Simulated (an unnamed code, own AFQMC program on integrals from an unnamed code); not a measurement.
# WN₂ (quintet): AFQMC on the coupled-cluster ladder, def2-SVP

Aim: compute WN₂ (quintet) with auxiliary-field quantum Monte Carlo on the same integrals as coupled cluster, and set the energies side by side.

Program: unnamed code, Gaussian basis, and an in-house AFQMC program on its integrals; all values are calculated. Level of theory: def2-SVP, frozen cores. These are calculated values, not measurements.

To be run: CCSD(T) on UHF; PBE (unrestricted); r2SCAN (unrestricted); PBE0 (unrestricted); B3LYP (unrestricted); CCSDT(Q) on UHF; wB97M-V (unrestricted); CCSD(T) on UHF; B2PLYP (unrestricted); CCSD(T) on UHF; Phaseless AFQMC, CISD trial on UHF; Phaseless AFQMC, single-determinant trial on UHF.

4 further runs of the same task are left out: 4 that didn't finish.

## Step 1: The system

The geometry is a PBE0/def2-TZVP stationary point (not a proven minimum). No spin-orbit coupling is included. Elements past krypton take def2 core potentials.

3 atoms, charge 0, spin multiplicity 5.

Atoms are counted from 1 here; the program's logs count them from 0.

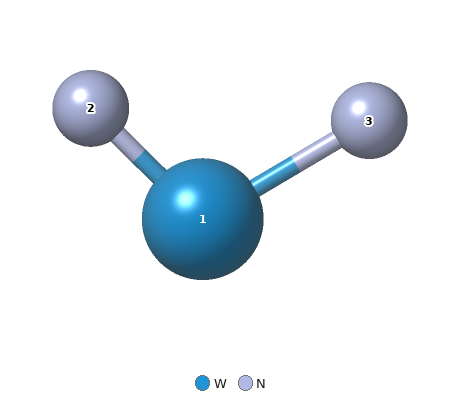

The geometry (tungsten blue, nitrogen light blue); atoms are numbered from 1 in the order of the file.

Geometry (Å):

```xyz
3
N2W
W     0.0000    0.1391   -0.0577
N     0.0000   -1.1807   -1.0648
N     0.0000   -0.6456    1.8225
```

## Step 2: CCSD(T) on UHF

File in.yaml:

```yaml
crystal:
  periodic: [false, false, false]
  atoms:
    - {symbol: W, position_ang: [0.000000, 0.139145, -0.057727]}
    - {symbol: N, position_ang: [0.000000, -1.180739, -1.064829]}
    - {symbol: N, position_ang: [0.000000, -0.645561, 1.822504]}
basis:
  gaussian: {orbitals: def2-SVP}
magnetization: {spin_polarized: true, initial_magnetization: 4}
correlation: {method: ccsd_t, electrons: outside_noble_gas, hamiltonian_folder: ham}
```

Run with:

```console
$ dft run in.yaml --threads 1 --pin off --events-out ev --progress --plain --max-ram 16896MiB --backend cuda --devices 0, --max-vram 18GiB
```

Standard output, shortened:

```text
Functional definition: HF
  name "HF"
  cite "Fock, Z. Phys. 61, 126 (1930) doi:10.1007/BF01340294"
  parent pbe
[...]
597 factors; integrals over basis functions are off by at most 1.0e-3 eV
[...]
mean field -4762.95628323 eV, -175.0354149608 hartree, gradient 9.6e-6 eV, S^2 6.581297; 37 other end points of the search recorded, 0 dependent functions left out
determinant -4762.95628323 eV, -175.0354149608 hartree, with singles and doubles -4774.69083153 eV, -175.4666516572 hartree
determinant -4762.09751824 eV, -175.0038559297 hartree, with singles and doubles -4773.87933248 eV, -175.4368296172 hartree
determinant -4762.06913888 eV, -175.0028130075 hartree, with singles and doubles -4773.73541436 eV, -175.4315407237 hartree
determinant -4761.83139713 eV, -174.9940761593 hartree, with singles and doubles -4773.16360588 eV, -175.4105271495 hartree
determinant -4761.57410636 eV, -174.9846208978 hartree, with singles and doubles -4773.52014191 eV, -175.4236296072 hartree
determinant -4761.13036724 eV, -174.9683137859 hartree, with singles and doubles -4771.70869382 eV, -175.3570601177 hartree
determinant -4760.94460390 eV, -174.9614871090 hartree, with singles and doubles -4772.41250363 eV, -175.3829246511 hartree
determinant -4760.51108703 eV, -174.9455556580 hartree, with singles and doubles -4772.14393747 eV, -175.3730550268 hartree
[...]
determinant -4760.22999836 eV, -174.9352258399 hartree, with singles and doubles -4770.74046914 eV, -175.3214785170 hartree
determinant -4760.08174544 eV, -174.9297776457 hartree, with singles and doubles -4770.23552543 eV, -175.3029221778 hartree
determinant -4760.00856636 eV, -174.9270883641 hartree, with singles and doubles -4770.79890227 eV, -175.3236258947 hartree
determinant -4759.93690795 eV, -174.9244549661 hartree, with singles and doubles -4771.02841647 eV, -175.3320603860 hartree
determinant -4759.92473444 eV, -174.9240075976 hartree, with singles and doubles -4771.22773451 eV, -175.3393851891 hartree
determinant -4759.84404561 eV, -174.9210423379 hartree, with singles and doubles -4770.94736508 eV, -175.3290818023 hartree
determinant -4759.74744683 eV, -174.9174923983 hartree, with singles and doubles -4770.80633207 eV, -175.3238989351 hartree
determinant -4759.59227754 eV, -174.9117900322 hartree, with singles and doubles -4770.76969636 eV, -175.3225525975 hartree
determinant -4759.48608399 eV, -174.9078874911 hartree, with singles and doubles -4769.73583919 eV, -175.2845590471 hartree
6 core orbitals not correlated: weight in the atoms' cores, before any rotation towards them, 0.978 or more for the frozen orbitals, at most 0.016 for the correlated occupied ones
reference -4762.95628323 eV, -175.0354149608 hartree; 10, 6 occupied and 44, 48 virtual orbitals, 597 factors
second order -10.78887698 eV of doubles, -0.00000000 eV of singles
cycle   1  -11.74301300 eV  change   -8.5e-3 eV  update   8.2e-3
[...]
cycle  17  -11.76506274 eV  change   -7.2e-6 eV  update   2.0e-6
perturbative correction -0.62406641 eV, -0.0229340175 hartree
Total energy: -4775.34541237 eV, -175.4907070592 hartree
```

Run time: 9.5 s. Hardware: 1 × NVIDIA H100 80GB HBM3 with 1 thread of AMD EPYC 7R13 (Zen 3), shared host; peak host memory 0.83 GiB.

From the report: ⟨S²⟩ of the determinant 6.581 (pure quintet: 6.00); correlation -12.3891 eV; T1 0.081; largest double amplitude 0.09. The determinant is far from a pure spin state, so its energy mixes those of several spin states (harmless only where they are near-degenerate, as at dissociation).

This run also writes the integrals to the folder ham.

## Step 3: PBE (unrestricted)

Edit in.yaml of step 2 so:

```diff
@@ -9,2 +9,3 @@
 magnetization: {spin_polarized: true, initial_magnetization: 4}
-correlation: {method: ccsd_t, electrons: outside_noble_gas, hamiltonian_folder: ham}
+hamiltonian: {xc: {name: PBE}}
+output: {orbitals: {seedname: orbitals}}
```

Run with:

```console
$ dft run in.yaml --threads 1 --pin off --events-out ev --progress --plain --max-ram 5632MiB --backend cpu
```

Standard output:

```text
Functional definition: PBE
  name "PBE"
  cite "Perdew, Burke & Ernzerhof, Phys. Rev. Lett. 77, 3865 (1996) doi:10.1103/PhysRevLett.77.3865"
  parent pbe
  parameter kappa = 0.804
  parameter beta = 0.06672455060314922
  exchange = pbe_x(kappa = kappa, mu = beta*pi^2/3)
  correlation = pbe_c(beta = beta)
651 factors; their error is unknown
mean field evaluation 1: about -4781.3254 eV, gradient 5.8e1 eV
mean field evaluation 2: about -4591.5036 eV, gradient 1.7e2 eV
mean field evaluation 4: about -4793.7205 eV, gradient 1.9e1 eV
mean field evaluation 8: about -4795.5372 eV, gradient 1.0e-1 eV
mean field evaluation 16: about -4795.4968 eV, gradient 1.2e-3 eV
mean field evaluation 32: about -4794.6591 eV, gradient 1.2e-5 eV
mean field evaluation 64: about -4795.3285 eV, gradient 3.1e0 eV
mean field -4795.49678119 eV, -176.2312562044 hartree, gradient 1.5e-5 eV, S^2 6.013119; 10 other end points of the search recorded, 0 dependent functions left out
reference -4795.49682559 eV, -176.2312578359 hartree; 16, 12 occupied and 44, 48 virtual orbitals, 651 factors
Total energy: -4795.49682559 eV, -176.2312578359 hartree
```

It took 9.5 s on 1 thread of AMD EPYC 7R13 (Zen 3), shared host; peak memory 0.74 GiB.

From the report: ⟨S²⟩ of the determinant 6.013 (pure quintet: 6.00).

## Step 4: r2SCAN (unrestricted)

Edit in.yaml of step 3 so:

```diff
@@ -9,3 +9,2 @@
 magnetization: {spin_polarized: true, initial_magnetization: 4}
-hamiltonian: {xc: {name: PBE}}
-output: {orbitals: {seedname: orbitals}}
+hamiltonian: {xc: {name: r2SCAN}}
```

Launched as before.

Standard output:

```text
Functional definition: r2SCAN
  name "r2SCAN"
  cite "Furness, Kaplan, Ning, Perdew & Sun, J. Phys. Chem. Lett. 11, 8208 (2020) doi:10.1021/acs.jpclett.0c02405"
  cite "Furness, Kaplan, Ning, Perdew & Sun, J. Phys. Chem. Lett. 11, 9248 (2020) doi:10.1021/acs.jpclett.0c03077"
  parent r2scan
  parameter k0 = 0.174
  parameter k1 = 0.065
  parameter a1 = 4.9479
  exchange = r2scan_x(k0 = k0, k1 = k1, a1 = a1)
  correlation = r2scan_c
651 factors; their error is unknown
mean field evaluation 1: about -4784.9356 eV, gradient 5.3e1 eV
mean field evaluation 2: about -4629.3441 eV, gradient 1.5e2 eV
mean field evaluation 4: about -4795.7708 eV, gradient 1.6e1 eV
mean field evaluation 8: about -4796.9859 eV, gradient 2.0e-1 eV
mean field evaluation 16: about -4796.9492 eV, gradient 1.3e-3 eV
mean field evaluation 32: about -4796.4420 eV, gradient 1.6e0 eV
mean field -4796.94919689 eV, -176.2846314968 hartree, gradient 2.1e-5 eV, S^2 6.025559; 4 other end points of the search recorded, 0 dependent functions left out
reference -4796.94922436 eV, -176.2846325064 hartree; 16, 12 occupied and 44, 48 virtual orbitals, 651 factors
Total energy: -4796.94922436 eV, -176.2846325064 hartree
```

Wall time 7.5 s (1 thread of AMD EPYC 7R13 (Zen 3), shared host); peak memory 0.74 GiB.

From the report: ⟨S²⟩ of the determinant 6.026 (pure quintet: 6.00).

## Step 5: PBE0 (unrestricted)

Edit in.yaml of step 4 so:

```diff
@@ -9,2 +9,3 @@
 magnetization: {spin_polarized: true, initial_magnetization: 4}
-hamiltonian: {xc: {name: r2SCAN}}
+hamiltonian: {xc: {name: PBE0}}
+output: {orbitals: {seedname: orbitals}}
```

The command is unchanged.

Standard output, shortened:

```text
Functional definition: PBE0
  name "PBE0"
  cite "Adamo & Barone, J. Chem. Phys. 110, 6158 (1999) doi:10.1063/1.478522"
  cite "Perdew, Burke & Ernzerhof, Phys. Rev. Lett. 77, 3865 (1996) doi:10.1103/PhysRevLett.77.3865"
  parent pbe
[...]
597 factors; integrals over basis functions are off by at most 1.0e-3 eV
[...]
mean field -4793.59351738 eV, -176.1613125493 hartree, gradient 1.7e-5 eV, S^2 6.024045; 1 other end points of the search recorded, 0 dependent functions left out
reference -4793.59355166 eV, -176.1613138091 hartree; 16, 12 occupied and 44, 48 virtual orbitals, 597 factors
Total energy: -4793.59355166 eV, -176.1613138091 hartree
```

Run time: 2.7 s. Hardware: 1 thread of AMD EPYC 7R13 (Zen 3), shared host; peak memory 0.74 GiB.

From the report: ⟨S²⟩ of the determinant 6.024 (pure quintet: 6.00).

## Step 6: B3LYP (unrestricted)

Edit in.yaml of step 5 so:

```diff
@@ -9,3 +9,2 @@
 magnetization: {spin_polarized: true, initial_magnetization: 4}
-hamiltonian: {xc: {name: PBE0}}
-output: {orbitals: {seedname: orbitals}}
+hamiltonian: {xc: {name: B3LYP}}
```

Launched as before.

Standard output, shortened:

```text
Functional definition: B3LYP
  name "B3LYP"
  cite "Stephens, Devlin, Chabalowski & Frisch, J. Phys. Chem. 98, 11623 (1994) doi:10.1021/j100096a001"
  cite "Becke, Phys. Rev. A 38, 3098 (1988) doi:10.1103/PhysRevA.38.3098"
  cite "Lee, Yang & Parr, Phys. Rev. B 37, 785 (1988) doi:10.1103/PhysRevB.37.785"
  cite "Vosko, Wilk & Nusair, Can. J. Phys. 58, 1200 (1980) doi:10.1139/p80-159"
[...]
597 factors; integrals over basis functions are off by at most 1.0e-3 eV
[...]
mean field -4797.92889016 eV, -176.3206345603 hartree, gradient 3.4e-5 eV, S^2 6.017101; 3 other end points of the search recorded, 0 dependent functions left out
reference -4797.92910108 eV, -176.3206423115 hartree; 16, 12 occupied and 44, 48 virtual orbitals, 597 factors
Total energy: -4797.92910108 eV, -176.3206423115 hartree
```

Wall time 2.7 s (1 thread of AMD EPYC 7R13 (Zen 3), shared host); peak memory 0.74 GiB.

From the report: ⟨S²⟩ of the determinant 6.017 (pure quintet: 6.00).

## Step 7: CCSDT(Q) on UHF

Edit in.yaml of step 6 so:

```diff
@@ -9,2 +9,2 @@
 magnetization: {spin_polarized: true, initial_magnetization: 4}
-hamiltonian: {xc: {name: B3LYP}}
+correlation: {method: ccsdt_q, electrons: outside_noble_gas}
```

Run with:

```console
$ dft run in.yaml --threads 1 --pin off --events-out ev --progress --plain --max-ram 16896MiB --backend cuda --devices 0, --max-vram 18GiB
```

Standard output, shortened:

```text
Functional definition: HF
  name "HF"
  cite "Fock, Z. Phys. 61, 126 (1930) doi:10.1007/BF01340294"
  parent pbe
[...]
1145 factors; integrals over basis functions are off by at most 1.3e-7 eV
[...]
mean field -4762.95644837 eV, -175.0354210297 hartree, gradient 9.7e-6 eV, S^2 6.581288; 38 other end points of the search recorded, 0 dependent functions left out
determinant -4762.95644837 eV, -175.0354210297 hartree, with singles and doubles -4774.69098195 eV, -175.4666571847 hartree
determinant -4762.09768789 eV, -175.0038621642 hartree, with singles and doubles -4773.87948663 eV, -175.4368352818 hartree
determinant -4762.06931278 eV, -175.0028193982 hartree, with singles and doubles -4773.73556956 eV, -175.4315464272 hartree
determinant -4761.83156630 eV, -174.9940823762 hartree, with singles and doubles -4773.16376288 eV, -175.4105329192 hartree
[...]
determinant -4759.74761875 eV, -174.9174987162 hartree, with singles and doubles -4770.80648867 eV, -175.3239046900 hartree
determinant -4759.59244267 eV, -174.9117961006 hartree, with singles and doubles -4770.76986011 eV, -175.3225586153 hartree
determinant -4759.48625154 eV, -174.9078936485 hartree, with singles and doubles -4769.73600013 eV, -175.2845649615 hartree
6 core orbitals not correlated: weight in the atoms' cores, before any rotation towards them, 0.978 or more for the frozen orbitals, at most 0.016 for the correlated occupied ones
reference -4762.95644837 eV, -175.0354210297 hartree; 10, 6 occupied and 44, 48 virtual orbitals, 1145 factors
second order -10.78889859 eV of doubles, -0.00000000 eV of singles
cycle   1  -10.28184200 eV  change    5.1e-1 eV  update   2.2e-1
[...]
cycle  35  -12.50359639 eV  change    4.7e-8 eV  update   1.3e-6
perturbative correction -0.11757838 eV, -0.0043209257 hartree
Total energy: -4775.57762313 eV, -175.4992406474 hartree
```

Wall time 15 s (1 × NVIDIA H100 80GB HBM3 with 1 thread of AMD EPYC 7R13 (Zen 3), shared host); peak host memory 0.91 GiB.

From the report: ⟨S²⟩ of the determinant 6.581 (pure quintet: 6.00); correlation -12.6212 eV; T1 0.089; largest double amplitude 0.11. The determinant is far from a pure spin state, so its energy mixes those of several spin states (harmless only where they are near-degenerate, as at dissociation).

## Step 8: wB97M-V (unrestricted)

Edit in.yaml of step 7 so:

```diff
@@ -9,2 +9,3 @@
 magnetization: {spin_polarized: true, initial_magnetization: 4}
-correlation: {method: ccsdt_q, electrons: outside_noble_gas}
+hamiltonian: {xc: {name: wB97M-V}}
+output: {orbitals: {seedname: orbitals}}
```

Run with:

```console
$ dft run in.yaml --threads 1 --pin off --events-out ev --progress --plain --max-ram 5632MiB --backend cpu
```

Standard output, shortened:

```text
Functional definition: wB97M-V
  name "wB97M-V"
  cite "Mardirossian & Head-Gordon, J. Chem. Phys. 144, 214110 (2016) doi:10.1063/1.4952647"
  cite "Becke, J. Chem. Phys. 107, 8554 (1997) doi:10.1063/1.475007"
  cite "Vydrov & Van Voorhis, J. Chem. Phys. 133, 244103 (2010) doi:10.1063/1.3521275"
  # Of w^i u^j: cxij and so on, Table III.
[...]
  gx(w, u) = 1 - cx + cx01*u + cx10*w
  gss(w, u) = css00 + css04*u^4 + css10*w + css20*w^2 + css43*w^4*u^3
  gos(w, u) = cos00 + cos10*w + (cos20 + cos21*u)*w^2 + (cos60 + cos61*u)*w^6
[...]
      + integral(e_c_pw_mod_opposite_spin*gos(b97_w_opposite, b97_u_opposite)) + vv10(b, c)
597 factors; integrals over basis functions are off by at most 1.0e-3 eV
135 factors; integrals over basis functions are off by at most 6.1e-4 eV
[...]
mean field -4793.50006081 eV, -176.1578780837 hartree, gradient 1.5e-5 eV, S^2 6.019913; 4 other end points of the search recorded, 0 dependent functions left out
reference -4793.50010908 eV, -176.1578798577 hartree; 16, 12 occupied and 44, 48 virtual orbitals, 597 factors
Total energy: -4793.50010908 eV, -176.1578798577 hartree
```

Run time: 13 s. Hardware: 1 thread of AMD EPYC 7R13 (Zen 3), shared host; peak memory 0.74 GiB.

From the report: ⟨S²⟩ of the determinant 6.020 (pure quintet: 6.00).

## Step 9: CCSD(T) on UHF

Edit in.yaml of step 8 so:

```diff
@@ -7,5 +7,4 @@
 basis:
-  gaussian: {orbitals: def2-SVP}
+  gaussian: {orbitals: def2-TZVPP}
 magnetization: {spin_polarized: true, initial_magnetization: 4}
-hamiltonian: {xc: {name: wB97M-V}}
-output: {orbitals: {seedname: orbitals}}
+correlation: {method: ccsd_t, electrons: outside_noble_gas}
```

Run with:

```console
$ dft run in.yaml --threads 1 --pin off --events-out ev --progress --plain --max-ram 16896MiB --backend cuda --devices 0, --max-vram 18GiB
```

Standard output, shortened:

```text
Functional definition: HF
  name "HF"
  cite "Fock, Z. Phys. 61, 126 (1930) doi:10.1007/BF01340294"
  parent pbe
[...]
771 factors; integrals over basis functions are off by at most 7.8e-4 eV
[...]
mean field -4767.24748711 eV, -175.1931137947 hartree, gradient 2.5e-6 eV, S^2 6.548855; 40 other end points of the search recorded, 0 dependent functions left out
determinant -4767.24748711 eV, -175.1931137947 hartree, with singles and doubles -4781.34534181 eV, -175.7112003992 hartree
determinant -4766.58767855 eV, -175.1688662775 hartree, with singles and doubles -4780.59336238 eV, -175.6835656649 hartree
determinant -4766.38420192 eV, -175.1613886493 hartree, with singles and doubles -4780.53953568 eV, -175.6815875702 hartree
determinant -4766.07953696 eV, -175.1501924186 hartree, with singles and doubles -4779.83683852 eV, -175.6557639259 hartree
[...]
determinant -4763.99750921 eV, -175.0736793100 hartree, with singles and doubles -4777.34479657 eV, -175.5641830734 hartree
determinant -4763.81456036 eV, -175.0669560637 hartree, with singles and doubles -4775.95357338 eV, -175.5130565642 hartree
determinant -4763.78026952 eV, -175.0656958986 hartree, with singles and doubles -4776.59141191 eV, -175.5364966976 hartree
6 core orbitals not correlated: weight in the atoms' cores, before any rotation towards them, 0.979 or more for the frozen orbitals, at most 0.016 for the correlated occupied ones
reference -4767.24748711 eV, -175.1931137947 hartree; 10, 6 occupied and 102, 106 virtual orbitals, 771 factors
second order -13.36141859 eV of doubles, -0.00000000 eV of singles
cycle   1  -13.98766270 eV  change   -9.2e-1 eV  update   3.1e-2
[...]
cycle  17  -14.08462679 eV  change   -1.4e-6 eV  update   7.2e-6
perturbative correction -0.91886430 eV, -0.0337676401 hartree
Total energy: -4782.25097819 eV, -175.7444819225 hartree
```

Wall time 17 s (1 × NVIDIA H100 80GB HBM3 with 1 thread of AMD EPYC 7R13 (Zen 3), shared host); peak host memory 0.9 GiB.

From the report: ⟨S²⟩ of the determinant 6.549 (pure quintet: 6.00); correlation -15.0035 eV; T1 0.077; largest double amplitude 0.07. The determinant is far from a pure spin state, so its energy mixes those of several spin states (harmless only where they are near-degenerate, as at dissociation).

## Step 10: B2PLYP (unrestricted)

Edit in.yaml of step 9 so:

```diff
@@ -7,4 +7,5 @@
 basis:
-  gaussian: {orbitals: def2-TZVPP}
+  gaussian: {orbitals: def2-SVP}
 magnetization: {spin_polarized: true, initial_magnetization: 4}
-correlation: {method: ccsd_t, electrons: outside_noble_gas}
+hamiltonian: {xc: {name: B2PLYP}}
+correlation: {electrons: outside_noble_gas}
```

Run with:

```console
$ dft run in.yaml --threads 1 --pin off --events-out ev --progress --plain --max-ram 5632MiB --backend cpu
```

Standard output, shortened:

```text
Functional definition: B2PLYP
  name "B2PLYP"
  cite "Grimme, J. Chem. Phys. 124, 034108 (2006) doi:10.1063/1.2148954"
  cite "Becke, Phys. Rev. A 38, 3098 (1988) doi:10.1103/PhysRevA.38.3098"
  cite "Lee, Yang & Parr, Phys. Rev. B 37, 785 (1988) doi:10.1103/PhysRevB.37.785"
[...]
597 factors; integrals over basis functions are off by at most 1.0e-3 eV
[...]
mean field -4784.79626457 eV, -175.8380194715 hartree, gradient 5.8e-6 eV, S^2 6.044540; 6 other end points of the search recorded, 0 dependent functions left out
6 core orbitals not correlated: weight in the atoms' cores, before any rotation towards them, 0.988 or more for the frozen orbitals, at most 0.008 for the correlated occupied ones
reference -4784.79639825 eV, -175.8380243841 hartree; 10, 6 occupied and 44, 48 virtual orbitals, 597 factors
second order -16.75478591 eV of doubles, -0.00000000 eV of singles
Total energy: -4789.32019044 eV, -176.0042706810 hartree
```

Wall time 6.5 s (1 thread of AMD EPYC 7R13 (Zen 3), shared host); peak memory 0.74 GiB.

From the report: ⟨S²⟩ of the determinant 6.045 (pure quintet: 6.00).

## Step 11: CCSD(T) on UHF

Edit in.yaml of step 10 so:

```diff
@@ -7,5 +7,4 @@
 basis:
-  gaussian: {orbitals: def2-SVP}
+  gaussian: {orbitals: "def2-QZVPP.json"}
 magnetization: {spin_polarized: true, initial_magnetization: 4}
-hamiltonian: {xc: {name: B2PLYP}}
-correlation: {electrons: outside_noble_gas}
+correlation: {method: ccsd_t, electrons: outside_noble_gas}
```

Run with:

```console
$ dft run in.yaml --threads 1 --pin off --events-out ev --progress --plain --max-ram 16896MiB --backend cuda --devices 0, --max-vram 18GiB
```

Standard output, shortened:

```text
Functional definition: HF
  name "HF"
  cite "Fock, Z. Phys. 61, 126 (1930) doi:10.1007/BF01340294"
  parent pbe
[...]
1215 factors; integrals over basis functions are off by at most 8.0e-4 eV
[...]
mean field -4767.42511212 eV, -175.1996413935 hartree, gradient 3.1e-6 eV, S^2 6.544492; 39 other end points of the search recorded, 0 dependent functions left out
determinant -4767.42511212 eV, -175.1996413935 hartree, with singles and doubles -4782.33831180 eV, -175.7476913733 hartree
determinant -4766.77570708 eV, -175.1757761985 hartree, with singles and doubles -4781.60436688 eV, -175.7207193949 hartree
determinant -4766.57111906 eV, -175.1682577277 hartree, with singles and doubles -4781.53791753 eV, -175.7182774266 hartree
determinant -4766.26194632 eV, -175.1568958390 hartree, with singles and doubles -4780.84203498 eV, -175.6927042143 hartree
[...]
determinant -4764.18740105 eV, -175.0806577065 hartree, with singles and doubles -4778.37591141 eV, -175.6020758447 hartree
determinant -4763.99481307 eV, -175.0735802287 hartree, with singles and doubles -4776.89142547 eV, -175.5475219929 hartree
determinant -4763.99364239 eV, -175.0735372070 hartree, with singles and doubles -4777.60136590 eV, -175.5736118222 hartree
6 core orbitals not correlated: weight in the atoms' cores, before any rotation towards them, 0.979 or more for the frozen orbitals, at most 0.016 for the correlated occupied ones
reference -4767.42511212 eV, -175.1996413935 hartree; 10, 6 occupied and 179, 183 virtual orbitals, 1215 factors
second order -14.21108730 eV of doubles, -0.00000000 eV of singles
cycle   1  -14.66391390 eV  change    -1.2e0 eV  update   3.4e-2
[...]
cycle  17  -14.78442788 eV  change   -5.5e-6 eV  update   8.6e-6
perturbative correction -1.00030270 eV, -0.0367604460 hartree
Total energy: -4783.20984270 eV, -175.7797195430 hartree
```

Wall time 33 s (1 × NVIDIA H100 80GB HBM3 with 1 thread of AMD EPYC 7R13 (Zen 3), shared host); peak host memory 1.1 GiB.

From the report: ⟨S²⟩ of the determinant 6.544 (pure quintet: 6.00); correlation -15.7847 eV; T1 0.077; largest double amplitude 0.06. The determinant is far from a pure spin state, so its energy mixes those of several spin states (harmless only where they are near-degenerate, as at dissociation).

[end of part 1 of 2]
